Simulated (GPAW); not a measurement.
# S K ELNES/XANES of HfS2 (P-3m1) from DFT, part 2 of 3

Aim: the near-edge shape at the S K edge of HfS2 (P-3m1), and what the core hole does to it.

GPAW 26.7.0; X-ray absorption from dipole matrix elements to empty bands, plane-wave PAW LDA.

So far. Step 2 (The field without a hole): The mesh shows a gap of 1.03 eV, so the hole is first treated in a charged cell, without the excited electron. Step 3 (Spectrum without a core hole, S atom 2): Main maxima below 24 eV (height): 2.3 eV (1.08), 4.5 eV (1.35), 6.5 eV (1.46), 9.6 eV (1.61) and 17.5 eV (0.92). A K edge sees empty p states; the first features are S p mixed into the empty d states of the Hf neighbours, and the broad ones above probably into the cations' higher empty bands.

## Step 5: Spectrum with FCH, S atom 2

The holes are 6.3 Å apart. In GPAW the data set carries the hole's charge, so charge=0 means a charged cell and charge=-1 a neutral one. The excited electron is left out and a uniform background balances the charge. After the field has converged, empty bands are computed with the density fixed and the dipole matrix elements are summed.

File xas.py:

```python
import numpy as np
from ase import Atoms
from ase.parallel import parprint, paropen
from gpaw import GPAW, PW, FermiDirac, Mixer, MixerDif, setup_paths
from gpaw.test import gen
setup_paths.insert(0, '.')
gen('S', name='fch1s', xcname='LDA', corehole=(1, 0, 1), write_xml=True)
from gpaw.mpi import world
world.barrier()

atoms = Atoms('Hf3S6',
    cell=[[0, -6.30408328, 0],
     [5.45949627, -3.15204164, 0],
     [-1.81983209, 3.15204164, 6.05556247]],
    scaled_positions=[[0, 0, 0],
     [0.33333333, 0.33333333, 0],
     [0.66666667, 0.66666667, 0],
     [0.74534932, 0.07868265, 0.23604795],
     [0.07868265, 0.41201598, 0.23604795],
     [0.41201598, 0.74534932, 0.23604795],
     [0.92131735, 0.58798402, 0.76395205],
     [0.25465068, 0.92131735, 0.76395205],
     [0.58798402, 0.25465068, 0.76395205]],
    pbc=True)
atoms.calc = calc = GPAW(legacy_gpaw=True, mode=PW(430, force_complex_dtype=True), xc='LDA', setups={3: 'fch1s'},
    kpts={'size': (4, 4, 4), 'gamma': True}, occupations=FermiDirac(0.02),
    charge=0, mixer=Mixer(0.1, 5, 50), maxiter=150,
    convergence={'density': 0.0001, 'eigenstates': 1e-6}, txt='scf.txt')
energy = atoms.get_potential_energy() + calc.get_reference_energy()
ef = calc.get_fermi_level()
out = dict(energy=energy, fermi=ef, forces=atoms.get_forces().tolist())
parprint(f'all-electron energy {energy:.4f} eV, Fermi level {ef:.4f} eV')
ev = np.array([[calc.get_eigenvalues(k, s) for k in range(len(calc.get_ibz_k_points()))] for s in range(calc.get_number_of_spins())])
out['homo'], out['lumo'], out['counts'] = ev[ev < ef].max(), ev[ev > ef].min(), sorted(set((ev < ef).sum((0, 2)).tolist()))
out['filled'] = (ev[:, 0] < ef).sum(1).tolist()

from ase.units import Ha
from gpaw.xas import dipole_matrix_elements
nb = int(calc.get_number_of_electrons() / 2) + 142
top, nb = nb, nb + 8 + nb // 12
nscf = calc.fixed_density(kpts={'size': (5, 5, 5), 'gamma': True}, nbands=nb,
    convergence={'bands': top, 'eigenstates': 5e-3}, maxiter=60, txt='nscf.txt')
cell = atoms.cell.array
ops = [cell.T @ U.T @ np.linalg.inv(cell.T) for U in nscf.wfs.kd.symmetry.op_scc]
filled = [36]  # bands filled in the ground state, by spin
E = np.arange(-6, 34, 0.1)
fwhm = np.interp(E, [4, 25], [0.9, 3.5])
Y, X, zero, highest = 0, 0, 1e9, 1e9
for spin in range(nscf.get_number_of_spins()):
    wfs = nscf.wfs
    mine = wfs.bd.get_slice()  # this rank's bands
    A = dipole_matrix_elements(wfs.setups[3])
    eps = np.zeros((wfs.kd.nibzkpts, nb))
    d = np.zeros((3, A.shape[1], wfs.kd.nibzkpts, nb), complex)
    for kpt in wfs.kpt_u:
        if kpt.s == spin and 3 in kpt.P_ani:
            eps[kpt.k, mine] = kpt.eps_n * Ha
            d[:, :, kpt.k, mine] = (kpt.weight * wfs.nspins / 2) ** 0.5 * np.inner(A, kpt.P_ani[3])
    world.sum(eps)
    world.sum(d)
    T = np.einsum('amkn,bmkn->abkn', d, d.conj()).real
    T = sum(np.einsum('ai,ijkn,bj->abkn', R, T, R) for R in ops) / len(ops)
    empty = np.ones_like(eps, bool) & (np.arange(nb) >= filled[spin])
    zero, highest = min(zero, eps[empty].min()), min(highest, eps[:, top - 1].min())
    lines = [(eps, T, empty)] if spin == 0 else lines + [(eps, T, empty)]
for eps, T, empty in lines:
    f = np.einsum('aakn->akn', T).reshape(3, -1)
    x = eps.ravel() - zero
    w = np.interp(x, E, fwhm) / 2.35482
    g = np.exp(-0.5 * ((E[:, None] - x) / w) ** 2) / (w * (2 * np.pi) ** 0.5)
    Y = Y + (f * empty.ravel()) @ g.T
    X = X + (f * ~empty.ravel()) @ g.T
out.update(E=E.round(2).tolist(), xas=Y.tolist(), xes=X.tolist(), zero=zero, valid=highest - zero, nk=len(eps), nb=nb)
for i in range(0, len(E), 10):
    parprint(f'{E[i]:7.2f}', *(f'{v:10.3e}' for v in Y[:, i]))
import json
with paropen('out.json', 'w') as f:
    json.dump(out, f)
```

The run is started by

```
$ OMP_NUM_THREADS=1 mpirun -n 4 gpaw python xas.py
```

Numbers of over 12 decimals in the logs are rounded to 6 here.

The log of the run:

```text
Input parameters:
  convergence: {density: 0.0001,
                eigenstates: 1e-06}
  kpts: {gamma: True,
         size: (4, 4, 4)}
  maxiter: 150
  mixer: {backend: pulay,
          beta: 0.1,
          method: separate,
          nmaxold: 5,
          weight: 50}
  mode: {ecut: 430.0,
         force_complex_dtype: True,
         name: pw}
  occupations: {fixmagmom: False,
                name: fermi-dirac,
                width: 0.02}
  setups: {3: fch1s}

Initialize ...

[... PAW data sets ...]

Reference energy: -1291386.459259  # eV

Spin-paired calculation

[... convergence settings ...]
Symmetries present (total): 1
  [... symmetry matrices ...]

64 k-points: 4 x 4 x 4 Monkhorst-Pack grid + [1/8,1/8,1/8]
36 k-points in the irreducible part of the Brillouin zone
       k-points in crystal coordinates                weights
   0:     0.00000000    0.00000000    0.00000000          1/64
   1:     0.00000000    0.00000000    0.25000000          2/64
   2:     0.00000000    0.00000000    0.50000000          1/64
   3:     0.00000000    0.25000000   -0.25000000          2/64
   4:     0.00000000    0.25000000    0.00000000          2/64
   5:     0.00000000    0.25000000    0.25000000          2/64
   6:     0.00000000    0.25000000    0.50000000          2/64
   7:     0.00000000    0.50000000    0.00000000          1/64
   8:     0.00000000    0.50000000    0.25000000          2/64
   9:     0.00000000    0.50000000    0.50000000          1/64
          ...
  35:     0.50000000    0.50000000    0.50000000          1/64

Wave functions: Plane wave expansion
  Cutoff energy: 430.000 eV
  Number of coefficients (min, max): 4203, 4263
  Pulay-stress correction: 0.000000 eV/Ang^3 (de/decut=0.000000)
  Using FFTW library
  Wavefunction extrapolation:
    Improved wavefunction reuse through dual PAW basis

Occupation numbers: Fermi-Dirac:
  width: 0.0200  # eV

Eigensolver
   Davidson(niter=2)

Densities:
  Coarse grid: 32*32*35 grid
  Fine grid: 64*64*70 grid
  Total Charge: 1.000000

Density mixing:
  Method: separate
  Backend: pulay
  Linear mixing parameter: 0.1
  old densities: 5
  Width of damping distribution: 1.1
  Damping of long wavelength oscillations: 50

[... Hamiltonian set-up ...]
Number of atoms: 9
Number of atomic orbitals: 63
Number of bands in calculation: 48
Number of valence electrons: 72
Bands to converge: occupied

... initialized

Initializing position-dependent things.

Density initialized from atomic densities
Creating initial wave functions:
  48 bands from LCAO basis set

          S        S

            S
               S

        S  Hf    S
             Hf

                Hf

Atomic positions and initial magnetic moments

Positions:
   0 Hf     0.000000    0.000000    0.000000    ( 0.0000,  0.0000,  0.0000)
   1 Hf     1.819832   -3.152042    0.000000    ( 0.0000,  0.0000,  0.0000)
   2 Hf     3.639664   -6.304083    0.000000    ( 0.0000,  0.0000,  0.0000)
   3 S      0.000000   -4.202722    1.429403    ( 0.0000,  0.0000,  0.0000)
   4 S      1.819832   -1.050681    1.429403    ( 0.0000,  0.0000,  0.0000)
   5 S      3.639664   -4.202722    1.429403    ( 0.0000,  0.0000,  0.0000)
   6 S      1.819832   -5.253403    4.626159    ( 0.0000,  0.0000,  0.0000)
   7 S      3.639664   -2.101361    4.626159    ( 0.0000,  0.0000,  0.0000)
   8 S     -0.000000   -2.101361    4.626159    ( 0.0000,  0.0000,  0.0000)

Unit cell:
           periodic     x           y           z      points  spacing
  1. axis:    yes    0.000000   -6.304083    0.000000    32     0.1634
  2. axis:    yes    5.459496   -3.152042    0.000000    32     0.1634
  3. axis:    yes   -1.819832    3.152042    6.055562    35     0.1730

  Lengths:   6.304083   6.304083   7.065196
  Angles:  116.496074 116.496074  60.000000

Effective grid spacing dv^(1/3) = 0.1798

iter:   1   -88.832394
iter:   2   -87.267455   -0.94  -1.07
iter:   3   -84.817241   -0.77  -1.13
iter:   4   -84.671125   -1.45  -1.36
iter:   5   -84.781898   -1.49  -1.48
iter:   6   -84.729311   -1.55  -1.77
iter:   7   -84.637589   -2.10  -1.95
iter:   8   -84.619925   -3.30  -2.19
iter:   9   -84.613579c  -2.73  -2.40
iter:  10   -84.610160c  -3.36  -2.62
iter:  11   -84.610105c  -4.47  -3.04
iter:  12   -84.609965c  -5.04  -3.19
iter:  13   -84.609925c  -5.16  -3.32
iter:  14   -84.609908c  -6.10c -3.40
iter:  15   -84.609894c  -6.50c -3.51
iter:  16   -84.609888c  -6.80c -3.74
iter:  17   -84.609884c  -6.41c -3.95
iter:  18   -84.609884c  -7.21c -4.19c

Converged after 18 iterations.

Dipole moment: (-0.468816, -0.025145, -0.309117) |e|*Ang

Energy contributions relative to reference atoms: (reference = -1291386.459259)

Kinetic:        +19.380331
Potential:      -48.902753
External:        +0.000000
XC:             -53.850005
Entropy (-ST):   -0.000000
Local:           -1.237457
SIC:             +0.000000
--------------------------
Free energy:    -84.609884
Extrapolated:   -84.609884

Showing only first 2 kpts
 Kpt  Band  Eigenvalues  Occupancy
  0    34      4.28219    2.00000
  0    35      4.32334    2.00000
  0    36      6.37512    0.00000
  0    37      6.37514    0.00000

  1    34      4.23083    2.00000
  1    35      4.26453    2.00000
  1    36      6.36095    0.00000
[...]
Fermi level: 5.06829

Gap: 1.247 eV
Transition (v -> c):
  (s=0, k=0, n=35, [0.00, 0.00, 0.00]) -> (s=0, k=35, n=36, [0.50, 0.50, 0.50])
Direct/indirect transitions are different
Direct gap: 1.509 eV
Transition at: (s=0, k=26, n=35, [0.50, 0.00, 0.00])

Forces in eV/Ang:
  0 Hf   -0.00402   -1.40622   -0.74575
  1 Hf    1.21983    0.69963   -0.74575
  2 Hf   -1.21581    0.70659   -0.74575
  3 S     0.00000   -0.00000    0.83884
  4 S    -0.00000   -0.00000   -0.13638
  5 S     0.00000   -0.00000   -0.14669
  6 S     0.06156    0.02143    0.56190
  7 S    -0.01222   -0.06403    0.56190
  8 S    -0.04934    0.04259    0.56190
Scalar-relativistic atomic LDA calculation for S (Sulfur, Z=16)
Core hole in 1s state (1s occupation: 1.0)
450 radial gridpoints.
|------------------------------------------------|
|------------------------------------------------|
[... the atom generator's iteration count ...]

Energy contributions:
-------------------------
Kinetic:     +307.027779
XC:           -20.036781
Potential:   -593.463960
-------------------------
Total:       -306.472962

state      eigenvalue         ekin         rmax
-----------------------------------------------
1s^1.0 :   -94.587655   125.271961        0.063
2s^2.0 :    -9.346963    20.537295        0.374
2p^6.0 :    -7.528664    20.376522        0.303
3s^2.0 :    -1.141348     3.532854        1.290
3p^4.0 :    -0.722112     2.839097        1.384
-----------------------------------------------
(units: Bohr and Hartree)

Generating PAW setup
Kinetic energy of the core from tauc = 289.375410
Cutoffs:
rc(s)=1.840
rc(p)=1.850
rc(d)=1.700
rc(vbar)=1.720
rc(comp)=1.430
rc(nct)=1.850

Kinetic energy of the core states: 288.605682
Charge: 1.0
Core electrons: 9.0
Valence electrons: 6.0
Pseudo-core charge: 0.024693
Shape function alpha=4.890
Pseudo-electron charge 6.344591
state    eigenvalue         norm
--------------------------------
3s(2) :    -1.141348     1.235204
*s    :    -0.141348
3p(4) :    -0.722112     0.962372
*p    :     0.277888
*d    :     0.000000
--------------------------------

Diagonalizing with gridspacing h=0.050

state   all-electron     PAW
-------------------------------
3s:      -1.141348    -1.142157
3p:      -0.722112    -0.722797
*d:                   -0.153507
*f:                   -0.016109
-------------------------------
all-electron energy -1291471.0691 eV, Fermi level 5.0683 eV
[...]
31.00  3.003e-06  3.003e-06  2.999e-06
  32.00  3.332e-06  3.332e-06  3.189e-06
  33.00  3.468e-06  3.468e-06  3.273e-06
```

Run time: 2.9 min. Hardware: 4 MPI ranks of Intel Xeon Platinum 8375C at 2.90GHz (Ice Lake), shared host; peak memory 0.65 GiB; 12 min of CPU time.

The S K spectrum, S atom 2, full core hole (charged cell) (energy from the lowest empty level; intensity scaled to a mean of 1 over the first 20 eV; polarised curves are means over the symmetry-equivalent atoms):

```
E (eV)  isotropic  ε ⊥ c  ε ∥ c
  -2.0       0.00   0.00   0.00
  -0.5       0.04   0.02   0.09
   1.0       0.70   0.68   0.74
   2.5       0.94   0.84   1.16
   4.0       1.95   2.40   1.04
   5.5       1.22   1.03   1.60
   7.0       1.04   1.17   0.79
   8.5       1.48   1.49   1.46
  10.0       1.35   1.39   1.27
  11.5       0.79   0.80   0.79
  13.0       0.64   0.64   0.62
  14.5       0.80   0.83   0.73
  16.0       0.91   0.86   0.99
  17.5       0.92   0.84   1.08
  19.0       0.90   0.89   0.91
  20.5       0.87   0.90   0.81
  22.0       0.80   0.79   0.82
  23.5       0.75   0.73   0.79
  25.0       0.76   0.78   0.74
  26.5       0.80   0.82   0.78
  28.0       0.86   0.85   0.88
  29.5       0.99   0.96   1.03
  31.0       1.19   1.19   1.19
```

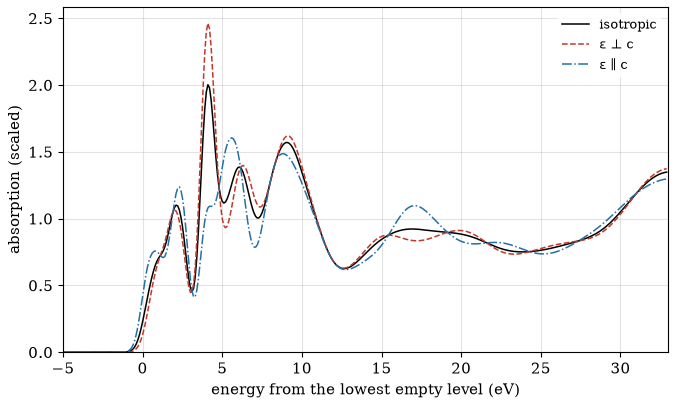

The S K edge, S atom 2, full core hole (charged cell): main maxima at 4.1, 6.1 and 9.1 eV.

Main maxima below 24 eV (height): 2.1 eV (1.10), 4.1 eV (2.00), 6.1 eV (1.39), 9.1 eV (1.57) and 16.9 eV (0.92). 

The hole costs E(hole) − E(ground) = 2467.59 eV, and the lowest empty level of the hole cell on the spectrum's mesh lies at 5.62 eV, which puts the zero at 2473.22 eV. One term is added: -16.82 eV, since the hole is spin-paired here and a spin-polarised one costs that much less in the free atom (computed apart). The photon energy is then 2456.40 eV. The functional and the charged cell's background leave an error in such absolute values: in the free atom LDA prices this hole 9.1 eV below PBE (computed apart), and PBE is itself good to a few eV.

## Step 6: Reference energy of the cell

The cell and mesh change for the next run, so it gets a reference energy of its own.

File scf.py:

```python
import numpy as np
from ase import Atoms
from ase.parallel import parprint, paropen
from gpaw import GPAW, PW, FermiDirac, Mixer, MixerDif, setup_paths
from gpaw.test import gen
setup_paths.insert(0, '.')
gen('S', name='nch1s', xcname='LDA', corehole=(1, 0, 0), write_xml=True)
from gpaw.mpi import world
world.barrier()

atoms = Atoms('HfS2',
    cell=[[1.81983209, -3.15204164, 0],
     [-1.81983209, -3.15204164, 0],
     [0, 0, -6.05556247]],
    scaled_positions=[[0, 0, 0],
     [0.66666667, 0.66666667, 0.76395205],
     [0.33333333, 0.33333333, 0.23604795]],
    pbc=True)
atoms.calc = calc = GPAW(legacy_gpaw=True, mode=PW(430, force_complex_dtype=True), xc='LDA', setups={1: 'nch1s'},
    kpts={'size': (6, 6, 3), 'gamma': True}, occupations=FermiDirac(0.02),
    charge=0, mixer=Mixer(0.1, 5, 50), maxiter=150,
    convergence={'density': 0.0001, 'eigenstates': 1e-6}, txt='scf.txt')
energy = atoms.get_potential_energy() + calc.get_reference_energy()
ef = calc.get_fermi_level()
out = dict(energy=energy, fermi=ef, forces=atoms.get_forces().tolist())
parprint(f'all-electron energy {energy:.4f} eV, Fermi level {ef:.4f} eV')
ev = np.array([[calc.get_eigenvalues(k, s) for k in range(len(calc.get_ibz_k_points()))] for s in range(calc.get_number_of_spins())])
out['homo'], out['lumo'], out['counts'] = ev[ev < ef].max(), ev[ev > ef].min(), sorted(set((ev < ef).sum((0, 2)).tolist()))
out['filled'] = (ev[:, 0] < ef).sum(1).tolist()
import json
with paropen('out.json', 'w') as f:
    json.dump(out, f)
```

The run is started by

```
$ OMP_NUM_THREADS=1 mpirun -n 4 gpaw python scf.py
```

The log of the run:

```text
Input parameters:
  convergence: {density: 0.0001,
                eigenstates: 1e-06}
  kpts: {gamma: True,
         size: (6, 6, 3)}
  maxiter: 150
  mixer: {backend: pulay,
          beta: 0.1,
          method: separate,
          nmaxold: 5,
          weight: 50}
  mode: {ecut: 430.0,
         force_complex_dtype: True,
         name: pw}
  occupations: {fixmagmom: False,
                name: fermi-dirac,
[...]
3s(2) :    -0.634959     1.191395
*s    :     0.365041
3p(4) :    -0.261139     0.997058
*p    :     0.738861
*d    :     0.000000
--------------------------------

Diagonalizing with gridspacing h=0.050

state   all-electron     PAW
-------------------------------
3s:      -0.634959    -0.635587
3p:      -0.261139    -0.261554
*d:                    0.043150
*f:                    0.074695
-------------------------------
all-electron energy -431312.8750 eV, Fermi level 5.0933 eV
[key lines of the parts left out:]
Converged after 15 iterations.
Dipole moment: (0.000000, -0.000000, 0.000000) |e|*Ang
Free energy:    -22.378664
Fermi level: 5.09331
```

Wall time 5.6 s (4 MPI ranks); peak memory 0.18 GiB; 22 s of CPU time.

## Step 7: Spectrum with FCH, S atom 2

A smaller cell brings the holes closer; here they are 3.6 Å apart.

Changed against the first core-hole run: supercell atoms from 9 to 3; the field's mesh follows (4×4×4 to 6×6×3).

xas.py, as its differences from that of step 5:

```diff
@@ -10,18 +10,12 @@
 
-atoms = Atoms('Hf3S6',
-    cell=[[0, -6.30408328, 0],
-     [5.45949627, -3.15204164, 0],
-     [-1.81983209, 3.15204164, 6.05556247]],
+atoms = Atoms('HfS2',
+    cell=[[1.81983209, -3.15204164, 0],
+     [-1.81983209, -3.15204164, 0],
+     [0, 0, -6.05556247]],
     scaled_positions=[[0, 0, 0],
-     [0.33333333, 0.33333333, 0],
-     [0.66666667, 0.66666667, 0],
-     [0.74534932, 0.07868265, 0.23604795],
-     [0.07868265, 0.41201598, 0.23604795],
-     [0.41201598, 0.74534932, 0.23604795],
-     [0.92131735, 0.58798402, 0.76395205],
-     [0.25465068, 0.92131735, 0.76395205],
-     [0.58798402, 0.25465068, 0.76395205]],
+     [0.66666667, 0.66666667, 0.76395205],
+     [0.33333333, 0.33333333, 0.23604795]],
     pbc=True)
-atoms.calc = calc = GPAW(legacy_gpaw=True, mode=PW(430, force_complex_dtype=True), xc='LDA', setups={3: 'fch1s'},
-    kpts={'size': (4, 4, 4), 'gamma': True}, occupations=FermiDirac(0.02),
+atoms.calc = calc = GPAW(legacy_gpaw=True, mode=PW(430, force_complex_dtype=True), xc='LDA', setups={1: 'fch1s'},
+    kpts={'size': (6, 6, 3), 'gamma': True}, occupations=FermiDirac(0.02),
     charge=0, mixer=Mixer(0.1, 5, 50), maxiter=150,
@@ -38,5 +32,5 @@
 from gpaw.xas import dipole_matrix_elements
-nb = int(calc.get_number_of_electrons() / 2) + 142
+nb = int(calc.get_number_of_electrons() / 2) + 50
 top, nb = nb, nb + 8 + nb // 12
-nscf = calc.fixed_density(kpts={'size': (5, 5, 5), 'gamma': True}, nbands=nb,
+nscf = calc.fixed_density(kpts={'size': (7, 7, 4), 'gamma': True}, nbands=nb,
     convergence={'bands': top, 'eigenstates': 5e-3}, maxiter=60, txt='nscf.txt')
@@ -44,3 +38,3 @@
 ops = [cell.T @ U.T @ np.linalg.inv(cell.T) for U in nscf.wfs.kd.symmetry.op_scc]
-filled = [36]  # bands filled in the ground state, by spin
+filled = [12]  # bands filled in the ground state, by spin
 E = np.arange(-6, 34, 0.1)
@@ -51,3 +45,3 @@
     mine = wfs.bd.get_slice()  # this rank's bands
-    A = dipole_matrix_elements(wfs.setups[3])
+    A = dipole_matrix_elements(wfs.setups[1])
     eps = np.zeros((wfs.kd.nibzkpts, nb))
@@ -55,5 +49,5 @@
     for kpt in wfs.kpt_u:
-        if kpt.s == spin and 3 in kpt.P_ani:
+        if kpt.s == spin and 1 in kpt.P_ani:
             eps[kpt.k, mine] = kpt.eps_n * Ha
-            d[:, :, kpt.k, mine] = (kpt.weight * wfs.nspins / 2) ** 0.5 * np.inner(A, kpt.P_ani[3])
+            d[:, :, kpt.k, mine] = (kpt.weight * wfs.nspins / 2) ** 0.5 * np.inner(A, kpt.P_ani[1])
     world.sum(eps)
```

The run is started by

```
$ OMP_NUM_THREADS=1 mpirun -n 4 gpaw python xas.py
```

The log of the run:

```text
Input parameters:
  convergence: {density: 0.0001,
                eigenstates: 1e-06}
  kpts: {gamma: True,
         size: (6, 6, 3)}
  maxiter: 150
  mixer: {backend: pulay,
          beta: 0.1,
          method: separate,
          nmaxold: 5,
          weight: 50}
  mode: {ecut: 430.0,
         force_complex_dtype: True,
         name: pw}
  occupations: {fixmagmom: False,
                name: fermi-dirac,
[...]
*p    :     0.277888
*d    :     0.000000
--------------------------------

Diagonalizing with gridspacing h=0.050

state   all-electron     PAW
-------------------------------
3s:      -1.141348    -1.142157
3p:      -0.722112    -0.722797
*d:                   -0.153507
*f:                   -0.016109
-------------------------------
all-electron energy -428845.3011 eV, Fermi level 4.9781 eV
[...]
32.00  3.647e-06  3.647e-06  3.133e-06
  33.00  3.583e-06  3.583e-06  3.309e-06
[key lines of the parts left out:]
Converged after 17 iterations.
Dipole moment: (0.000000, 0.143492, -0.274864) |e|*Ang
Free energy:    -39.834586
Fermi level: 4.97806
```

Wall time 12 s (4 MPI ranks); peak memory 0.22 GiB.

These settings depart from the first run's and aren't meant as converged.

Against the first run the r.m.s. difference is 16 %. Another feature, at 5.9 eV (1.84), becomes the highest below 16 eV; the one at 4.1 eV (2.00) is now at 4.4 eV (1.68).

```
E (eV)  first run  this run
  -2.0       0.00      0.00
  -0.5       0.04      0.03
   1.0       0.70      0.77
   2.5       0.94      0.86
   4.0       1.95      1.46
   5.5       1.22      1.71
   7.0       1.04      0.82
   8.5       1.48      1.49
  10.0       1.35      1.36
  11.5       0.79      0.65
  13.0       0.64      0.57
  14.5       0.80      0.79
  16.0       0.91      0.91
  17.5       0.92      0.93
  19.0       0.90      0.92
  20.5       0.87      0.88
  22.0       0.80      0.80
  23.5       0.75      0.75
  25.0       0.76      0.74
  26.5       0.80      0.77
  28.0       0.86      0.83
  29.5       0.99      1.00
  31.0       1.19      1.26
```

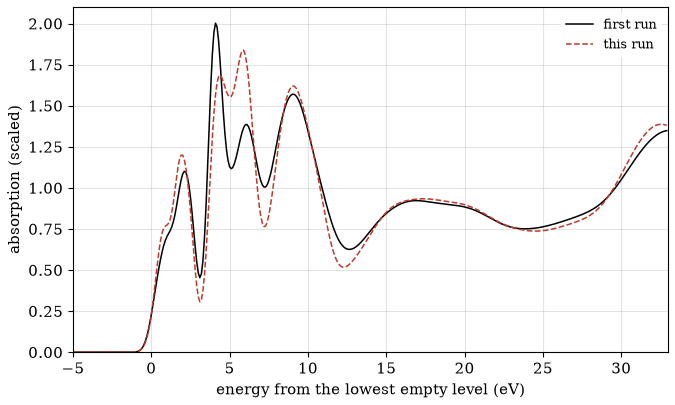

This run beside the first core-hole run.

(Continued in part 3 of 3.)

[Banner, clock and machine lines of the logs are left out without a mark of their own.]

[Logs are printed without paths, hosts, clocks, repeated set-up lines and the standing remarks that a program may print on its own settings, such as how far it seeks lower states.]

[Hosts, paths, dates, database ids (printed as entryN), source tags and the programs' standing remarks are cut or masked in the printed files.]

[Lists of maxima count a maximum above −3 eV only where it reaches 4 % of the highest in the window and stands out from its surroundings by 2 % of it (1.5 % where it reaches 55 %); shoulders and weaker maxima are passed over, and of the rest the first, up to two pre-edge ones and the few strongest are named.]
